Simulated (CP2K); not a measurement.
# C4H4N2 (pyrazine) at GFN1-xTB

What is the vertical ionisation energy of C4H4N2 (pyrazine) at GFN1-xTB? 

Program for the calculation: CP2K 2026.2.

2 further runs of the same task are left out: 2 that didn't finish.

**Experimental background.**

Pyrazine is a planar aromatic ring with two nitrogen atoms opposite each other, whose lone pairs (n) lie in the ring plane and whose π orbitals extend above and below it.

X-ray absorption of the vapour probes the empty orbitals from the 1s levels. At the carbon K-edge, the ground state has pre-edge peaks at 285.3 eV (1s → 1π*) and 285.8 eV (1s → 2π*), a σ*/Rydberg shoulder near 288.2 eV and a 3π* peak near 289.1 eV [2]. At the nitrogen K-edge, the 1π* and 3π* peaks lie at 398.7 and 402.9 eV [2]. The pre-edge positions come from earlier synchrotron work, to which the energy scale was aligned [2]. The 1π*–3π* separations, 3.8 eV for carbon and 4.2 eV for nitrogen, are unaffected by a uniform offset. A non-relativistic calculation should place the absolute energies too low, by roughly 0.1 eV for carbon and 0.2 eV for nitrogen.

Excitation at 266 nm opens vacancies in the π and n orbitals, giving transient bands assigned with the help of calculated spectra [2]:

- **¹B₂u (ππ*):** C 1s → π at 281.4 eV, seen only in about the first 50 fs [2].
- **¹B₃u (nπ*):** C 1s → π* at 287.2 eV; N 1s → n, 1π* and 3π* near 395.3, 397.6 and 401 eV [2].
- **¹Au (nπ*):** C 1s → π* at 284.2 eV; N 1s → n and 1π* at about 396.4 and 399.5 eV [2].

A carbon 1s → n band centred at 282.2 eV, initially broad, is shared by both nπ* states [2]. These bands belong to moving molecules, so a spectrum computed at one fixed geometry is not their direct counterpart.

The ring mode Q6a in S₁ (¹B₃u) appears as quantum beats in time-resolved photoelectron imaging of a molecular beam. Their Fourier transform gives 560 ± 40 cm⁻¹ for pyrazine-h4 and 550 ± 40 cm⁻¹ for pyrazine-d4, assigned by agreement with the known S₁ frequencies [1]. The difference lies well within the uncertainties and does not determine the isotope shift.

Sources

[1] "Ultrafast Internal Conversion of Aromatic Molecules Studied by Photoelectron Spectroscopy using Sub-20 fs Laser Pulses" (2014, doi:10.3390/molecules19022410)
[2] "Electronic dynamics created at conical intersections and its dephasing in aqueous solution" (2024, doi:10.1038/s41567-024-02703-w)

The runs below aren't set against these values.

### Step 1. Starting point

The species is C4H4N2 (10 atoms), meant as a singlet with charge 0. SMILES: `c1cnccn1`. The coordinates come from a PBE0-D4/def2-TZVP relaxation.

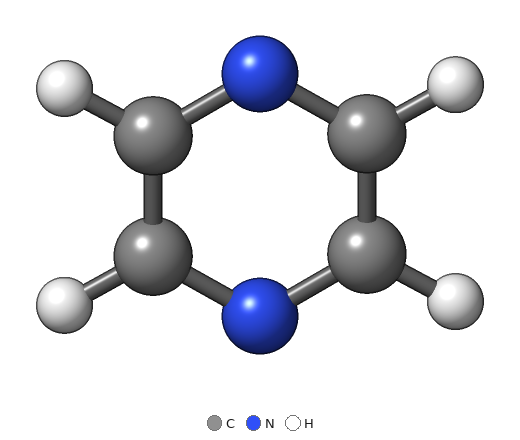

Viewed from a chosen angle; carbon grey, nitrogen blue, hydrogen white.

### Step 2. The energy at GFN1-xTB

The input, calc.inp:

```
&GLOBAL
  PROJECT calc
  RUN_TYPE ENERGY
  PRINT_LEVEL MEDIUM
&END GLOBAL
&FORCE_EVAL
  METHOD QS
  &DFT
    &QS
      METHOD XTB
      EPS_DEFAULT 1.0E-10
      &XTB
        GFN_TYPE 1
        CHECK_ATOMIC_CHARGES F
      &END XTB
    &END QS
    &POISSON
      PERIODIC NONE
      POISSON_SOLVER ANALYTIC
    &END POISSON
    &SCF
      SCF_GUESS ATOMIC
      EPS_SCF 1.0E-07
      MAX_SCF 50
      &OT
        MINIMIZER CG
        PRECONDITIONER FULL_SINGLE_INVERSE
      &END OT
      &OUTER_SCF
        EPS_SCF 1.0E-07
        MAX_SCF 8
      &END OUTER_SCF
    &END SCF
    &PRINT
      &MOMENTS
        PERIODIC F
        REFERENCE COM
        MAX_MOMENT 1
      &END MOMENTS
      &MO_CUBES
        NLUMO 1
        NHOMO -1
        WRITE_CUBE F
      &END MO_CUBES
      &HIRSHFELD OFF
      &END HIRSHFELD
    &END PRINT
  &END DFT
  &SUBSYS
    &CELL
      ABC 10 12.4 10.9
      PERIODIC NONE
    &END CELL
    &COORD
      C      5.468250     5.257400     4.649550
      C      4.493050     4.988000     5.600350
      N      4.019050     5.929000     6.406450
      C      4.531650     7.142600     6.250450
      C      5.506850     7.412000     5.299750
      N      5.980950     6.471000     4.493650
      H      5.843050     4.472500     3.999050
      H      4.086250     3.987100     5.711950
      H      4.156850     7.927500     6.900950
      H      5.913650     8.412900     5.188050
    &END COORD
  &END SUBSYS
&END FORCE_EVAL
```

Started as:

```bash
$ OMP_NUM_THREADS=1 cp2k.psmp -i calc.inp > calc.out 2>&1
```

The program printed:

```text
CP2K| version string:                                       CP2K version 2026.2
[...]
 GLOBAL| Method name                                                        CP2K
[...]
 GLOBAL| Run type                                                         ENERGY
[...]
                             - Atoms:                                         10
[...]
                             - Spherical basis functions:                     32
[...]
 Number of electrons:                                                         30
[...]
     1 OT CG       0.80E-01    0.0     0.09204738       -16.8343355648 -1.68E+01
[...]
    14 OT CG       0.55E-01    0.0     0.00000004       -16.9475344884 -2.13E-13
  *** SCF run converged in    14 steps ***
[...]
 TB_DIPOLE| Moment [Debye]         -0.00017666      -0.00003624      -0.00006426
 TB_DIPOLE| Derivative [a.u.]       0.00000000       0.00000000       0.00000000
[...]
 ENERGY| Total FORCE_EVAL ( QS ) energy [hartree]            -16.947534488383237
[...]
```

Wall time 1.1 s (1 thread of Intel Xeon Platinum 8488C (Sapphire Rapids), shared host); peak memory 0.21 GiB.

### Step 3. The doublet cation at the same level

The input, run.inp:

```
&GLOBAL
   PROJECT_NAME run
   RUN_TYPE ENERGY
   PRINT_LEVEL MEDIUM
&END GLOBAL

&FORCE_EVAL
   METHOD QUICKSTEP
   &DFT
      CHARGE 1
      MULTIPLICITY 2
      UKS T
      &QS
         METHOD XTB
         EPS_DEFAULT 1.0E-10
         &XTB
            GFN_TYPE 1
            CHECK_ATOMIC_CHARGES F
         &END XTB
      &END QS
      ! no periodic images
      &POISSON
         PERIODIC NONE
         POISSON_SOLVER ANALYTIC
      &END POISSON
      ! SCF settings
      &SCF
         SCF_GUESS ATOMIC
         EPS_SCF 1.0E-07
         MAX_SCF 50
         &OT
            MINIMIZER CG
            PRECONDITIONER FULL_SINGLE_INVERSE
         &END OT
         &OUTER_SCF
            EPS_SCF 1.0E-07
            MAX_SCF 8
         &END OUTER_SCF
      &END SCF
      ! extra output
      &PRINT
         &MOMENTS
            PERIODIC F
            REFERENCE COM
            MAX_MOMENT 1
         &END MOMENTS
         &MO_CUBES
            NLUMO 1
            NHOMO -1
            WRITE_CUBE F
         &END MO_CUBES
         &HIRSHFELD OFF
         &END HIRSHFELD
      &END PRINT
   &END DFT
   ! atoms, cell and kinds
   &SUBSYS
      &CELL
         ABC 10 12.4 10.9
         PERIODIC NONE
      &END CELL
      &COORD
         C      5.468250     5.257400     4.649550
         C      4.493050     4.988000     5.600350
         N      4.019050     5.929000     6.406450
         C      4.531650     7.142600     6.250450
         C      5.506850     7.412000     5.299750
         N      5.980950     6.471000     4.493650
         H      5.843050     4.472500     3.999050
         H      4.086250     3.987100     5.711950
         H      4.156850     7.927500     6.900950
         H      5.913650     8.412900     5.188050
      &END COORD
   &END SUBSYS
&END FORCE_EVAL
```

Started as:

```bash
$ OMP_NUM_THREADS=1 cp2k.psmp run.inp > run.out
```

The program printed:

```text
CP2K| version string:                                       CP2K version 2026.2
[...]
 GLOBAL| Method name                                                        CP2K
[...]
 GLOBAL| Run type                                                         ENERGY
[...]
                             - Atoms:                                         10
[...]
                             - Spherical basis functions:                     32
[...]
 Number of electrons:                                                         15
[...]
     1 OT CG       0.80E-01    0.0     0.05437173       -16.1731496983 -1.62E+01
[...]
    45 OT CG       0.22E+00    0.0     0.00000009       -16.4149245905 -1.43E-12
  *** SCF run converged in    45 steps ***
[...]
 TB_DIPOLE| Moment [Debye]         -0.00019488      -0.00008053      -0.00008414
 TB_DIPOLE| Derivative [a.u.]       0.00000000       0.00000000       0.00000000
[...]
 ENERGY| Total FORCE_EVAL ( QS ) energy [hartree]            -16.414924590546992
[...]
```

Wall time 1.8 s (1 thread of Intel Xeon Platinum 8488C (Sapphire Rapids), shared host); peak memory 0.21 GiB.

### Step 4. Results

At GFN1-xTB:

```
                                                 quantity         value
                             singlet C4H4N2: total energy  -16.94753 Eh
singlet C4H4N2: dipole moment (from atomic charges alone)        0.00 D
                              singlet C4H4N2: HOMO energy     -11.10 eV
                        singlet C4H4N2: dispersion energy  -9.71 kJ/mol
                             doublet cation: total energy  -16.41492 Eh
       doublet cation: HOMO energy (highest over α and β)     -17.88 eV
                        doublet cation: dispersion energy  -9.71 kJ/mol
       vertical ionisation energy (to the doublet cation)     14.493 eV
```

What this shows: The vertical ionisation energy comes to 14.49 eV (1398 kJ/mol). No empirical shift is applied, and without it xTB methods put this difference several eV too high.
